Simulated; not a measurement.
**PbS: biaxial against axial strain**

The task, for PbS: map the energy over biaxial and axial strain.

Program: an electronic-structure code. Level of theory: DFT PBE, scalar-relativistic, plane waves, PAW. These are calculated values, not measurements.

**1. The starting structure**

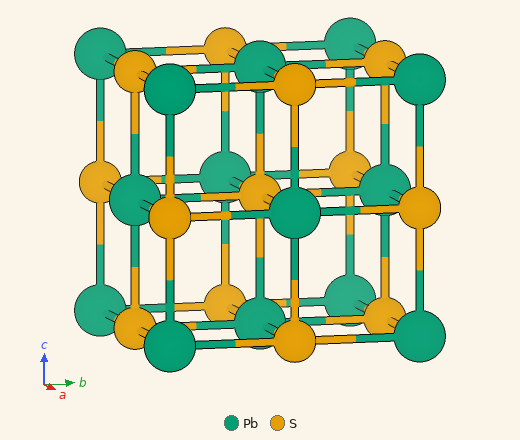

The starting structure, seen slightly off an axis (lead teal, sulfur amber). Atoms on the faces are drawn again on the opposite ones. The cell drawn here is the conventional one.

As a file:

```
Pb S
1.0
     0.00000    2.96500    2.96500
     2.96500    0.00000    2.96500
     2.96500    2.96500    0.00000
Pb S
1 1
Direct
  0.00000 0.00000 0.00000
  0.50000 0.50000 0.50000
```

The cell is taken as given, not relaxed at this level.

**2. The reference cell**

Reference values: F = -12809.5566 eV; pressure 2.28 GPa; largest force 0.000 eV/Å; gap on the mesh 0.35 eV. It was computed beforehand with the settings of the runs below.

**3. The scan: biaxial against axial strain**

The cell is strained by p along both x and y and by q along z, with fractional coordinates fixed.

**4. Point p = -0.050, q = -0.050**

The input, input.yaml:

```yaml
crystal:
  lattice:
    - [0.0, 2.81675, 2.81675]
    - [2.81675, 0.0, 2.81675]
    - [2.81675, 2.81675, 0.0]
  atoms:
    - { symbol: Pb, position: [0.0, 0.0, 0.0] }
    - { symbol: S, position: [0.5, 0.5, 0.5] }
basis:
  ecutwfc: 420
kpoints:
  mp_grid: { grid: [10, 10, 10] }
hamiltonian:
  xc: pbe
scf:
  occupations: { method: gaussian, width: 0.03 }
output:
  forces: true
  stress: true
  eigenvalues: true
```

On the command line:

```bash
dft run input.yaml --threads 1 --pin off --max-ram 2560MiB --backend cpu --events-out ev --progress --plain --runs-dir out
```

Output (excerpt; [...] marks lines left out):

```text
Warning: RAYON_NUM_THREADS=1 ignored (pool sized by the plan → 1); use --threads N
[...]
Pseudopotentials: kind: paw
Pseudopotential: Pb, paw, valence charge 14, recommended cutoff 420 eV (normal), Pb.paw
Pseudopotential: S, paw, valence charge 6, recommended cutoff 420 eV (normal), S.paw
Functional definition: PBE
[...]
Crystal: 2 atoms, lattice volume = 44.697 Å³
Basis set: ecut = 420 eV, 893 PW (Γ), exchange–correlation on 54×54×54 points (8 copies of the dense FFT grid, shifted against one another)
Bands: 14, of which v1, the nominal top of the filled ones, is band 10 counted from 1 (9 counted from 0)
Symmetry: 48 space group operations
Space group: Fm-3m (ITA 225), of the structure as read, at distance tolerance 3.5e-5 Å
[...]
SCF converged after 7 iterations
Free energy (F): -12809.184734 eV
[...]
E sigma→0 (E₀):  -12809.184734 eV
Fermi energy:    11.176830 eV
[...]
--- Forces (eV/Å), atoms counted from 1 ---
  atom   1  Pb    -0.00000000     0.00000000     0.00000000
  atom   2  S      0.00000000    -0.00000000    -0.00000000
[...]
--- Stress (GPa, compression-positive) ---
       15.324354       0.000000      -0.000000
        0.000000      15.324354       0.000000
        0.000000      -0.000000      15.324354
  P = ⅓ Tr σ = 15.3244 GPa (153.244 kbar)
--- Band table (eV; the first three rows and the last of 47) ---
  k-point 0: bands = ["-6.0888", "-6.0888", "-6.0888", "-6.0784", "-6.0784", "-4.0570", "5.3827", "8.0769", "8.0769", "8.0769", "16.7731", "16.7731", "16.7731", "17.3340"]
[...]
```

Run time: 2.6 s. Hardware: 1 thread of Arm Neoverse V1, shared host; peak memory 0.31 GiB.

**5. At p = -0.050, q = 0.000**

input.yaml, as its differences from that of step 4:

```diff
@@ -2,4 +2,4 @@
   lattice:
-    - [0.0, 2.81675, 2.81675]
-    - [2.81675, 0.0, 2.81675]
+    - [0.0, 2.81675, 2.965]
+    - [2.81675, 0.0, 2.965]
     - [2.81675, 2.81675, 0.0]
```

On the command line:

```bash
dft run input.yaml --threads 1 --pin off --max-ram 2560MiB --backend cpu --events-out ev --progress --plain --runs-dir out
```

Output (excerpt; [...] marks lines left out):

```text
[...]
SCF converged after 6 iterations
Free energy (F): -12809.320233 eV
[...]
E sigma→0 (E₀):  -12809.320233 eV
Entropy (-TS):   -0.000000 eV (-0.000 meV/atom)
Fermi energy:    10.300522 eV
[...]
--- Forces (eV/Å), atoms counted from 1 ---
  atom   1  Pb     0.00000000     0.00000000     0.00000000
  atom   2  S      0.00000000     0.00000000    -0.00000000
[...]
--- Stress (GPa, compression-positive) ---
       13.806402       0.000000      -0.000000
        0.000000      13.806402      -0.000000
       -0.000000      -0.000000       4.210678
  P = ⅓ Tr σ = 10.6078 GPa (106.078 kbar)
--- Band table (eV; the first three rows and the last of 102) ---
  k-point 0: bands = ["-6.8853", "-6.8743", "-6.8725", "-6.8725", "-6.8482", "-4.4396", "4.3714", "7.2972", "7.2972", "7.7093", "14.8951", "16.1426", "16.1426", "16.3750"]
[...]
```

Run time: 5.4 s. Hardware: 1 thread of Arm Neoverse V1, shared host; peak memory 0.34 GiB.

**6. Point p = -0.050, q = 0.050**

input.yaml, as its differences from that of step 5:

```diff
@@ -2,4 +2,4 @@
   lattice:
-    - [0.0, 2.81675, 2.965]
-    - [2.81675, 0.0, 2.965]
+    - [0.0, 2.81675, 3.11325]
+    - [2.81675, 0.0, 3.11325]
     - [2.81675, 2.81675, 0.0]
```

On the command line:

```bash
dft run input.yaml --threads 1 --pin off --max-ram 2560MiB --backend cpu --events-out ev --progress --plain --runs-dir out
```

Output (excerpt; [...] marks lines left out):

```text
[...]
SCF converged after 6 iterations
Free energy (F): -12809.333598 eV
[...]
E sigma→0 (E₀):  -12809.333597 eV
Entropy (-TS):   -0.000002 eV (-0.001 meV/atom)
Fermi energy:    9.539467 eV
[...]
--- Forces (eV/Å), atoms counted from 1 ---
  atom   1  Pb     0.00000000     0.00000000    -0.00000000
  atom   2  S     -0.00000000    -0.00000000    -0.00000000
[...]
--- Stress (GPa, compression-positive) ---
       12.357196       0.000000      -0.000000
        0.000000      12.357196      -0.000000
       -0.000000      -0.000000      -1.721104
  P = ⅓ Tr σ = 7.6644 GPa (76.644 kbar)
--- Band table (eV; the first three rows and the last of 102) ---
  k-point 0: bands = ["-7.6355", "-7.5920", "-7.5920", "-7.5865", "-7.5497", "-4.8124", "3.5025", "6.5945", "6.5945", "7.3062", "13.3700", "15.5203", "15.5615", "15.5615"]
[...]
```

Run time: 4.6 s. Hardware: 1 thread of Arm Neoverse V1, shared host; peak memory 0.34 GiB.

**7. Point p = 0.000, q = -0.050**

input.yaml, as its differences from that of step 6:

```diff
@@ -2,5 +2,5 @@
   lattice:
-    - [0.0, 2.81675, 3.11325]
-    - [2.81675, 0.0, 3.11325]
-    - [2.81675, 2.81675, 0.0]
+    - [0.0, 2.965, 2.81675]
+    - [2.965, 0.0, 2.81675]
+    - [2.965, 2.965, 0.0]
   atoms:
```

On the command line:

```bash
dft run input.yaml --threads 1 --pin off --max-ram 2560MiB --backend cpu --events-out ev --progress --plain --runs-dir out
```

Output (excerpt; [...] marks lines left out):

```text
Warning: RAYON_NUM_THREADS=1 ignored (pool sized by the plan → 1); use --threads N
[...]
[... 4 set-up lines as earlier in the session ...]
[...]
Crystal: 2 atoms, lattice volume = 49.525 Å³
[...]
  atom   1  Pb    -0.00000000     0.00000000     0.00000000
  atom   2  S      0.00000000     0.00000000    -0.00000000
[...]
--- Stress (GPa, compression-positive) ---
        3.268353       0.000000       0.000000
        0.000000       3.268353       0.000000
        0.000000       0.000000      12.504502
  P = ⅓ Tr σ = 6.3471 GPa (63.471 kbar)
--- Band table (eV; the first three rows and the last of 102) ---
  k-point 0: bands = ["-7.6346", "-7.6313", "-7.6285", "-7.6285", "-7.6120", "-4.7988", "3.3926", "6.5420", "6.9919", "6.9919", "14.2679", "14.2679", "15.5521", "15.7632"]
[...]
```

Run time: 4.4 s. Hardware: 1 thread of Arm Neoverse V1, shared host; peak memory 0.35 GiB.

**8. p = 0.000, q = 0.050**

input.yaml, as its differences from that of step 7:

```diff
@@ -2,4 +2,4 @@
   lattice:
-    - [0.0, 2.965, 2.81675]
-    - [2.965, 0.0, 2.81675]
+    - [0.0, 2.965, 3.11325]
+    - [2.965, 0.0, 3.11325]
     - [2.965, 2.965, 0.0]
```

On the command line:

```bash
dft run input.yaml --threads 1 --pin off --max-ram 2560MiB --backend cpu --events-out ev --progress --plain --runs-dir out
```

Output (excerpt; [...] marks lines left out):

```text
[...]
SCF converged after 6 iterations
Free energy (F): -12809.544162 eV
[...]
E sigma→0 (E₀):  -12809.544162 eV
Fermi energy:    7.946554 eV
[...]
--- Forces (eV/Å), atoms counted from 1 ---
  atom   1  Pb    -0.00000000     0.00000000     0.00000000
  atom   2  S      0.00000000     0.00000000    -0.00000000
[...]
--- Stress (GPa, compression-positive) ---
        1.377854       0.000000       0.000000
        0.000000       1.377854       0.000000
        0.000000       0.000000      -3.202201
  P = ⅓ Tr σ = -0.1488 GPa (-1.488 kbar)
--- Band table (eV; the first three rows and the last of 102) ---
  k-point 0: bands = ["-9.0512", "-9.0511", "-9.0511", "-9.0377", "-9.0131", "-5.4744", "1.6185", "5.6415", "5.6415", "6.0020", "12.1372", "13.1426", "13.1426", "14.3469"]
[...]
```

It took 5 s on 1 thread of Arm Neoverse V1, shared host; peak memory 0.35 GiB.

**9. At p = 0.050, q = -0.050**

input.yaml, as its differences from that of step 8:

```diff
@@ -2,5 +2,5 @@
   lattice:
-    - [0.0, 2.965, 3.11325]
-    - [2.965, 0.0, 3.11325]
-    - [2.965, 2.965, 0.0]
+    - [0.0, 3.11325, 2.81675]
+    - [3.11325, 0.0, 2.81675]
+    - [3.11325, 3.11325, 0.0]
   atoms:
```

On the command line:

```bash
dft run input.yaml --threads 1 --pin off --max-ram 2560MiB --backend cpu --events-out ev --progress --plain --runs-dir out
```

Output (excerpt; [...] marks lines left out):

```text
Warning: RAYON_NUM_THREADS=1 ignored (pool sized by the plan → 1); use --threads N
[...]
[... 4 set-up lines as earlier in the session ...]
[...]
Crystal: 2 atoms, lattice volume = 54.602 Å³
[...]
  atom   1  Pb    -0.00000000     0.00000000     0.00000000
  atom   2  S      0.00000000     0.00000000    -0.00000000
[...]
--- Stress (GPa, compression-positive) ---
       -3.087399       0.000000      -0.000000
        0.000000      -3.087399      -0.000000
       -0.000000      -0.000000       9.712098
  P = ⅓ Tr σ = 1.1791 GPa (11.791 kbar)
--- Band table (eV; the first three rows and the last of 102) ---
  k-point 0: bands = ["-9.0236", "-9.0221", "-8.9943", "-8.9943", "-8.9809", "-5.4832", "1.7297", "5.1937", "6.0476", "6.0476", "12.1605", "12.1605", "14.4240", "14.4240"]
[...]
```

It took 5 s on 1 thread of Arm Neoverse V1, shared host; peak memory 0.35 GiB.

**10. At p = 0.050, q = 0.000**

input.yaml, as its differences from that of step 9:

```diff
@@ -2,4 +2,4 @@
   lattice:
-    - [0.0, 3.11325, 2.81675]
-    - [3.11325, 0.0, 2.81675]
+    - [0.0, 3.11325, 2.965]
+    - [3.11325, 0.0, 2.965]
     - [3.11325, 3.11325, 0.0]
@@ -20 +20,5 @@
   eigenvalues: true
+  write_density: true
+  write_potential: true
+  elf: true
+  volumetric_format: npy
```

On the command line:

```bash
dft run input.yaml --threads 1 --pin off --max-ram 2560MiB --backend cpu --events-out ev --progress --plain --runs-dir out
```

Output (excerpt; [...] marks lines left out):

```text
[...]
SCF converged after 6 iterations
Free energy (F): -12809.518173 eV
[...]
E sigma→0 (E₀):  -12809.518173 eV
Fermi energy:    7.272805 eV
[...]
--- Forces (eV/Å), atoms counted from 1 ---
  atom   1  Pb    -0.00000000     0.00000000     0.00000000
  atom   2  S      0.00000000     0.00000000    -0.00000000
[...]
--- Stress (GPa, compression-positive) ---
       -3.835394       0.000000       0.000000
        0.000000      -3.835394       0.000000
        0.000000       0.000000       0.486055
  P = ⅓ Tr σ = -2.3949 GPa (-23.949 kbar)
--- Band table (eV; the first three rows and the last of 102) ---
  k-point 0: bands = ["-9.7167", "-9.7052", "-9.6991", "-9.6991", "-9.6738", "-5.7877", "0.8214", "5.0133", "5.4053", "5.4053", "11.6023", "11.6023", "12.6346", "13.8481"]
[...]
```

Wall time 6.5 s (1 thread of Arm Neoverse V1, shared host); peak memory 0.36 GiB.

Axes a, b and c in the maps are those of this run's conventional cell (a, b, c = 4.403, 4.403, 5.930 Å).

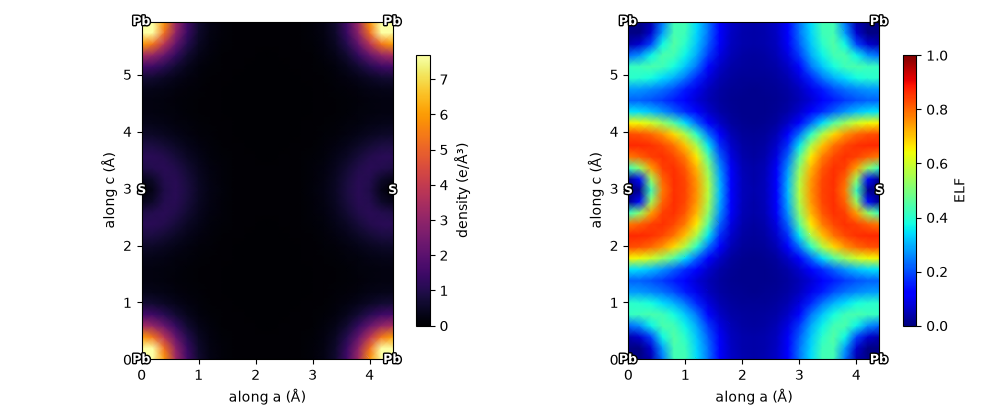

Density (left) and ELF (right) in a lattice plane of the grid's cell (edges 4.40 and 5.93 Å, at 0.000 of the third edge), which holds Pb and S. Only atoms in the plane are labelled; the density scale stops at 7.68 e/Å³. Both are smooth fields of the valence electrons: close to the nuclei they are not physical.

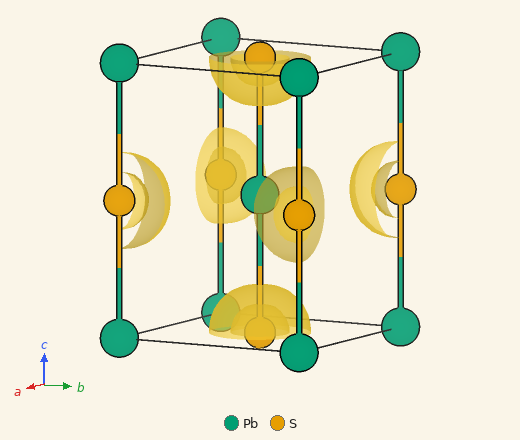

Surface of ELF = 0.80, drawn in one cell.

Maxima of ELF outside the ion cores: 0.86 in the shell around S, 0.8 Å from S.

**11. Point p = 0.050, q = 0.050**

input.yaml, as its differences from that of step 10:

```diff
@@ -2,4 +2,4 @@
   lattice:
-    - [0.0, 3.11325, 2.965]
-    - [3.11325, 0.0, 2.965]
+    - [0.0, 3.11325, 3.11325]
+    - [3.11325, 0.0, 3.11325]
     - [3.11325, 3.11325, 0.0]
@@ -20,5 +20 @@
   eigenvalues: true
-  write_density: true
-  write_potential: true
-  elf: true
-  volumetric_format: npy
```

On the command line:

```bash
dft run input.yaml --threads 1 --pin off --max-ram 2560MiB --backend cpu --events-out ev --progress --plain --runs-dir out
```

Output (excerpt; [...] marks lines left out):

```text
[...]
SCF converged after 6 iterations
Free energy (F): -12809.477537 eV
[...]
E sigma→0 (E₀):  -12809.477537 eV
Fermi energy:    6.615209 eV
[...]
--- Forces (eV/Å), atoms counted from 1 ---
  atom   1  Pb    -0.00000000     0.00000000     0.00000000
  atom   2  S      0.00000000     0.00000000    -0.00000000
[...]
--- Stress (GPa, compression-positive) ---
       -4.461913       0.000000       0.000000
       -0.000000      -4.461913      -0.000000
        0.000000      -0.000000      -4.461913
  P = ⅓ Tr σ = -4.4619 GPa (-44.619 kbar)
--- Band table (eV; the first three rows and the last of 47) ---
  k-point 0: bands = ["-10.3457", "-10.3457", "-10.3457", "-10.3272", "-10.3272", "-6.0829", "0.0450", "4.8182", "4.8182", "4.8182", "11.0985", "11.0985", "11.0985", "13.3562"]
[...]
```

Wall time 2.9 s (1 thread of Arm Neoverse V1, shared host); peak memory 0.33 GiB.

**12. p = -0.050, q = -0.025**

input.yaml, as its differences from that of step 11:

```diff
@@ -2,5 +2,5 @@
   lattice:
-    - [0.0, 3.11325, 3.11325]
-    - [3.11325, 0.0, 3.11325]
-    - [3.11325, 3.11325, 0.0]
+    - [0.0, 2.81675, 2.890875]
+    - [2.81675, 0.0, 2.890875]
+    - [2.81675, 2.81675, 0.0]
   atoms:
```

On the command line:

```bash
dft run input.yaml --threads 1 --pin off --max-ram 2560MiB --backend cpu --events-out ev --progress --plain --runs-dir out
```

Output (excerpt; [...] marks lines left out):

```text
[...]
SCF converged after 7 iterations
Free energy (F): -12809.272768 eV
[...]
E sigma→0 (E₀):  -12809.272768 eV
Fermi energy:    10.723041 eV
[...]
--- Forces (eV/Å), atoms counted from 1 ---
  atom   1  Pb    -0.00000000     0.00000000     0.00000000
  atom   2  S      0.00000000    -0.00000000    -0.00000000
[...]
--- Stress (GPa, compression-positive) ---
       14.557758       0.000000      -0.000000
        0.000000      14.557758      -0.000000
       -0.000000      -0.000000       8.958721
  P = ⅓ Tr σ = 12.6914 GPa (126.914 kbar)
--- Band table (eV; the first three rows and the last of 102) ---
  k-point 0: bands = ["-6.4908", "-6.4884", "-6.4884", "-6.4875", "-6.4719", "-4.2503", "4.8573", "7.6770", "7.6770", "7.8969", "15.7865", "16.4510", "16.4510", "16.8405"]
[...]
```

Wall time 5.2 s (1 thread of Arm Neoverse V1, shared host); peak memory 0.34 GiB.

[end of part 1 of 3]
